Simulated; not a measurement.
# PbTe: crystal structure

PbTe, cubic, space group Fm3̄m (No. 225), a = 6.443 Å. This is the relaxed structure, by PBEsol.

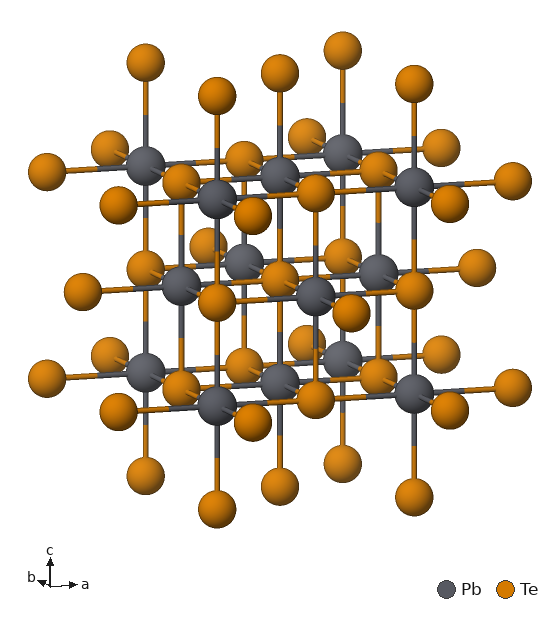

Atoms beyond the cell are drawn where they complete the neighbours of those inside.

## Read from the plot

1. By how many Te atoms is Pb surrounded, and in which shape?
2. And seen from Te: to which atoms is it bound?
3. Which formula do these two numbers give?

## Answers

1. Six Te, at the corners of a regular octahedron, 3.22 Å away.
2. To six Pb.
3. Each Pb has 6 bonds to Te and each Te has 6 to Pb, so there is 6/6 = 1 Te for each Pb: PbTe.

Cost of the run (cell relaxation, PBEsol, TePb, 2 atoms, k-mesh 6×6×6, cutoff 420 eV): 1.7 s of wall time on 4 threads of Arm Neoverse V2, shared host.
